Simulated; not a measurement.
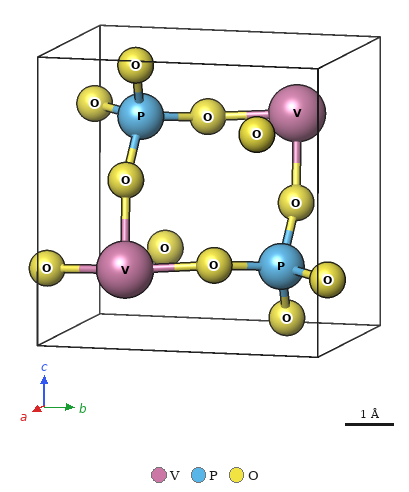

Fig. 1: The structure as given in the input (ball-and-stick view of the cell of the calculation, seen slightly off an axis).

Field-gradient calculation, with input and output: VPO5 (part 1 of 2)

VPO5 (P1, 14 atoms in the cell), computed with DFT, r2SCAN, plane-wave PAW, default files, scalar-relativistic, frozen cores, no spin polarisation.

The structure derives from a Materials Project entry. It belongs to a series of runs on one base structure; here: functional r2SCAN. Figures and captions count atoms from 1; the log counts them from 0 in places.

## Output
```
Engine: dft, x86_64-unknown-linux-gnu
Pseudopotentials: kind: paw
Pseudopotential: V, paw, valence charge 13, recommended cutoff 500 eV (meta_gga), V.paw
Pseudopotential: P, paw, valence charge 5, recommended cutoff 500 eV (meta_gga), P.paw
Pseudopotential: O, paw, valence charge 6, recommended cutoff 500 eV (meta_gga), O.paw
Functional definition: r2SCAN
  parameter k0 = 0.174
  parameter k1 = 0.065
  parameter a1 = 4.9479
  exchange = r2scan_x(k0 = k0, k1 = k1, a1 = a1)
  correlation = r2scan_c
Crystal: 14 atoms, lattice volume = 181.593 Å³
Basis set: ecut = 500 eV, 4597 PW (Γ), exchange–correlation on 144×180×180 points (64 copies of the dense FFT grid, shifted against one another)
Bands: 62, of which v1, the nominal top of the filled ones, is band 48 counted from 1 (47 counted from 0)
Symmetry: 1 space group operations
Space group: P1 (ITA 1), of the structure as read, at distance tolerance 5.7e-5 Å
k-points: 42 of 80 (time reversal used)
Non-local potential: V, projectors of the file, l = 0: 3, l = 1: 2, l = 2: 3, l = 3: 1
Non-local potential: P, projectors of the file, l = 0: 2, l = 1: 2, l = 2: 2
Non-local potential: O, projectors of the file, l = 0: 2, l = 1: 2, l = 2: 1
PAW form: soft (Blöchl's): semilocal exchange-correlation on the pseudo side does not see the compensation charge
PAW frozen core: V, as the file was generated: the input asks for it (`frozen_core: stored`)
PAW frozen core: P, as the file was generated: the input asks for it (`frozen_core: stored`)
PAW frozen core: O, as the file was generated: the input asks for it (`frozen_core: stored`)
PAW one-centre angular grid: V, 590 points (default); XC on 160 Gauss nodes
PAW one-centre angular grid: P, 302 points (default); XC on 160 Gauss nodes
PAW one-centre angular grid: O, 302 points (default); XC on 160 Gauss nodes
Initial density: superposition of atomic densities (neutral atoms: chi_scale 0, normalization atom), corrected by the library's trained network
Initial wavefunctions: pseudopotential atomic-orbital guess
Functional: x = r2scan, c = r2scan; τ floored in thin density (d = 2e-4 eV/Å³)
SCF iter   1: F=—  HF=-13045.958146 eV  |F-HF|=—  |Δ(HF+E_count)|=         —  Δρ=2.86e-2  dr2=1.87e0  dr2_τ=1.27e0  ethr=1.77e-3  ⟨swp⟩=6.1  Hψ=11170  notcnv=0  defer=128
preconditioner: auto → Resta (q_TF=auto, 2.453 Å⁻¹)  ε∞=4.5  [insulator: Δε(μ)=2.476 eV  Ē_g=13.145 eV  σ=0.020 eV  W_gap=1.00  n_scr=46 (ndim 8)  ℏωp=24.6 eV  f_vac=0.154  D(μ)=0.00/eV (n_scr^D=0)  ε∞_Penn≈4.5]
SCF iter   2: F=—  HF=-13046.286717 eV  |F-HF|=—  |Δ(HF+E_count)|=   3.29e-1  Δρ=3.89e-2  dr2=3.07e0  dr2_τ=2.36e-1  ethr=1.77e-3  ⟨swp⟩=3.0  Hψ=5517  notcnv=0  defer=291
SCF iter   3: F=—  HF=-13045.976989 eV  |F-HF|=—  |Δ(HF+E_count)|=   3.10e-1  Δρ=6.50e-3  dr2=5.02e-2  dr2_τ=4.63e-3  ethr=1.77e-3  ⟨swp⟩=2.2  Hψ=3610  notcnv=0  defer=291
SCF iter   4: F=—  HF=-13045.971669 eV  |F-HF|=—  |Δ(HF+E_count)|=   5.32e-3  Δρ=3.77e-3  dr2=2.05e-2  dr2_τ=1.86e-3  ethr=5.23e-5  ⟨swp⟩=3.0  Hψ=4155  notcnv=0  defer=291
SCF iter   5: F=—  HF=-13045.970371 eV  |F-HF|=—  |Δ(HF+E_count)|=   1.30e-3  Δρ=5.35e-4  dr2=6.12e-4  dr2_τ=4.18e-5  ethr=2.13e-5  ⟨swp⟩=2.0  Hψ=3836  notcnv=0  defer=291
SCF iter   6: F=—  HF=-13045.970454 eV  |F-HF|=—  |Δ(HF+E_count)|=   8.32e-5  Δρ=5.08e-4  dr2=5.40e-4  dr2_τ=3.08e-5  ethr=6.38e-7  ⟨swp⟩=2.0  Hψ=4296  notcnv=0  defer=291
SCF iter   7: F=—  HF=-13045.970419 eV  |F-HF|=—  |Δ(HF+E_count)|=   3.50e-5  Δρ=2.80e-4  dr2=1.63e-4  dr2_τ=9.52e-6  ethr=5.62e-7  ⟨swp⟩=2.0  Hψ=2902  notcnv=0  defer=291
SCF iter   8: F=—  HF=-13045.970413 eV  |F-HF|=—  |Δ(HF+E_count)|=   6.44e-6  Δρ=4.75e-5  dr2=5.28e-6  dr2_τ=2.59e-7  ethr=1.70e-7  ⟨swp⟩=2.0  Hψ=2906  notcnv=0  defer=291
SCF iter   9: F=—  HF=-13045.970393 eV  |F-HF|=—  |Δ(HF+E_count)|=   2.02e-5  Δρ=2.75e-5  dr2=1.49e-6  dr2_τ=9.61e-8  ethr=5.50e-9  ⟨swp⟩=2.1  Hψ=3959  notcnv=0  defer=291
SCF iter  10: F=—  HF=-13045.970393 eV  |F-HF|=—  |Δ(HF+E_count)|=   4.62e-8  Δρ=1.15e-5  dr2=2.16e-7  dr2_τ=3.81e-8  ethr=1.55e-9  ⟨swp⟩=2.0  Hψ=3740  notcnv=0  defer=291
SCF iter  11: F=-13045.970393 eV  HF=-13045.970393 eV  |F-HF|=3.68e-9  |Δ(HF+E_count)|=   1.78e-8  Δρ=3.15e-6  dr2=1.73e-8  dr2_τ=1.30e-9  ethr=1.04e-10  ⟨swp⟩=20.4  Hψ=21533  notcnv=0
SCF 1 converged in 11 iterations: F = -13045.970393 eV  dr2 = 1.73e-8
  greatest PAW one-centre occupation: 1.000 electrons in one spin orbital (limit 2), on the V atom at site 1 (counted from 0), in its partial waves of l = 0
```

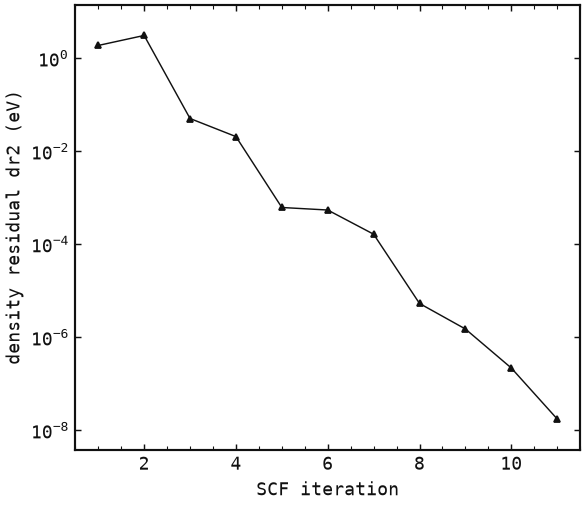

Fig. 2: Convergence of the self-consistent field: density residual dr2 against the SCF iteration. The residual falls almost steadily, with no more than small rises.

```
SCF converged after 11 iterations
Free energy (F): -13045.970393 eV
Harris-Foulkes:  -13045.970393 eV  (|F-HF|=3.68e-9)
Internal energy: -13045.970393 eV  (E = F + TS)
E sigma→0 (E₀):  -13045.970393 eV
Fermi energy:    4.003936 eV
--- Per-component energies (eV) ---
  E_band       = -1048.688563
  E_kinetic    = 2589.066202
  E_local      = -8117.029978  (includes V_loc(G=0)·N_el)
  E_nonlocal   = 426.300630
  E_hartree    = 3145.286700
  E_xc         = -1102.401182
  E_vxc        = -1558.728404  (∫ρ·V_xc dr)
  E_paw        = -4986.419482  (= ΣΔE_a)
  E_vpaw       = -781.732647  (= ΣTr[D̂ρ^β])
  E_aug_tail   = 0.010884  (compensation charges beyond the density's cutoff)
  E_vtau       = 102.854001  (kinetic-family band-sum trace: ∫τ·v_τ [+ j·A + Jᵃ·Aᵃ] dr)
  E_ewald      = -5000.784167
  E_smearing   = -0.000000  (= −TS)
  E_closure    = 0.000000  (closes the sum)
  Σ components = -13045.970393   (vs F -13045.970393, Δ=0.00e0)
--- Forces (eV/Å), atoms counted from 1 ---
  atom   1  V      1.28435566    -0.02025246     0.01273127
  atom   2  V     -1.28576094     0.04364513    -0.00454581
  atom   3  P     -0.02233693     0.02148424     0.00095589
  atom   4  P     -0.02317531     0.01831999     0.00219948
  atom   5  O      1.90588598    -0.03940205    -0.00489711
  atom   6  O     -0.23701914    -0.18868668    -0.09005848
  atom   7  O     -0.15191303     0.12287189     0.05646702
  atom   8  O     -0.19879344     0.02448000    -0.12663270
  atom   9  O     -0.22970938    -0.09284144     0.15478571
  atom  10  O      0.20083834     0.01000479    -0.13896239
  atom  11  O      0.21423091     0.00239344     0.13464922
  atom  12  O      0.25803441     0.16827447    -0.01712028
  atom  13  O      0.19486018    -0.09696293     0.02776624
  atom  14  O     -1.90943957     0.02670419    -0.00733067
  max |Σ_I F_I| component: 5.77e-5 eV/Å
--- Stress (GPa, compression-positive) ---
      -10.015414      -0.071502       0.020898
       -0.071479      -7.002464       0.016031
        0.020895       0.016039      -7.070083
  P = ⅓ Tr σ = -8.0293 GPa (-80.293 kbar)
--- PAW observables at the nuclei: V_zz in 10²¹ V/m², potentials from the cell's mean, atoms counted from 1 ---
  atom   1  V  V_zz =    +0.138867   η = 0.2883   by run symmetry: allowed   C_q = -0.1746 MHz
            electrostatic potential = -2682.365864 V   contact ρ = none
  atom   2  V  V_zz =    +0.182075   η = 0.4872   by run symmetry: allowed   C_q = -0.2289 MHz
            electrostatic potential = -2682.375988 V   contact ρ = none
  atom   3  P  V_zz =    +0.792119   η = 0.1450   by run symmetry: allowed
            electrostatic potential = -1486.547303 V   contact ρ = none
  atom   4  P  V_zz =    +0.777582   η = 0.1534   by run symmetry: allowed
            electrostatic potential = -1486.540518 V   contact ρ = none
  atom   5  O  V_zz =    +1.064565   η = 0.0187   by run symmetry: allowed   C_q = -0.6585 MHz
            electrostatic potential = -618.662478 V   contact ρ = none
  atom   6  O  V_zz =   +11.215466   η = 0.1308   by run symmetry: allowed   C_q = -6.9370 MHz
            electrostatic potential = -619.058819 V   contact ρ = none
  atom   7  O  V_zz =   +11.528780   η = 0.0620   by run symmetry: allowed   C_q = -7.1308 MHz
            electrostatic potential = -619.056154 V   contact ρ = none
  atom   8  O  V_zz =   +11.425819   η = 0.0918   by run symmetry: allowed   C_q = -7.0671 MHz
            electrostatic potential = -619.061202 V   contact ρ = none
  atom   9  O  V_zz =   +11.352615   η = 0.0949   by run symmetry: allowed   C_q = -7.0218 MHz
            electrostatic potential = -619.052512 V   contact ρ = none
  atom  10  O  V_zz =   +11.380824   η = 0.0884   by run symmetry: allowed   C_q = -7.0393 MHz
            electrostatic potential = -619.064013 V   contact ρ = none
  atom  11  O  V_zz =   +11.402845   η = 0.0902   by run symmetry: allowed   C_q = -7.0529 MHz
            electrostatic potential = -619.064313 V   contact ρ = none
  atom  12  O  V_zz =   +11.216435   η = 0.1171   by run symmetry: allowed   C_q = -6.9376 MHz
            electrostatic potential = -619.056497 V   contact ρ = none
  atom  13  O  V_zz =   +11.544113   η = 0.0608   by run symmetry: allowed   C_q = -7.1403 MHz
            electrostatic potential = -619.064989 V   contact ρ = none
  atom  14  O  V_zz =    +1.052380   η = 0.0069   by run symmetry: allowed   C_q = -0.6509 MHz
            electrostatic potential = -618.653421 V   contact ρ = none
--- Band table (eV; the first three rows and the last of 42) ---
  k-point 0: bands = ["-64.4225", "-64.4144", "-37.2011", "-37.1930", "-37.0821", "-37.0816", "-37.0745", "-37.0739", "-18.5906", "-18.3091", "-16.2379", "-15.9216", "-15.8969", "-15.8939", "-15.8145", "-15.8141", "-14.3345", "-14.3265", "-6.1527", "-5.7211", "-3.9000", "-3.5826", "-2.4725", "-2.4713", "-2.0455", "-2.0430", "-1.0895", "-0.4376", "-0.3122", "-0.3018", "0.0869", "0.1001", "0.1151", "0.1169", "0.1498", "0.1823", "0.3476", "0.4709", "0.4861", "1.0227", "1.0265", "1.1541", "1.4563", "2.1495", "2.1498", "2.6062", "2.6098", "3.1006", "4.9771", "5.4806", "6.3975", "6.5162", "6.5172", "6.5396", "6.5526", "7.0886", "7.1015", "7.6148", "10.3128", "13.5635", "13.8482", "13.8504"]
  k-point 1: bands = ["-64.4225", "-64.4144", "-37.2011", "-37.1930", "-37.0821", "-37.0817", "-37.0746", "-37.0739", "-18.5313", "-18.3265", "-16.2303", "-15.9351", "-15.9087", "-15.8960", "-15.8797", "-15.8258", "-14.3312", "-14.3233", "-5.9275", "-5.6079", "-3.7824", "-3.4927", "-2.7482", "-2.4375", "-2.4005", "-2.1325", "-1.0042", "-0.5707", "-0.5114", "-0.4670", "-0.1001", "0.0101", "0.0422", "0.0908", "0.2635", "0.2940", "0.5596", "0.8011", "0.9005", "1.0051", "1.0922", "1.2748", "1.4122", "2.0341", "2.0642", "2.4303", "2.6168", "2.9778", "5.0078", "5.3875", "6.2727", "6.3008", "6.5222", "6.5346", "6.7783", "7.1916", "7.2800", "7.5726", "10.7567", "13.1759", "13.7551", "13.8218"]
```

Cost: the run behind this (14 atoms in its input) took 2 min of wall time on one thread of Intel Xeon Platinum 8259CL (Skylake/Cascade Lake), with a peak memory of 0.94 GiB. Launch command: `dft run input.yaml --threads 1 --pin off --max-ram 3072MiB --backend cpu --events-out ev --progress --plain --runs-dir out`. The host was shared with other jobs. The program was a development build.
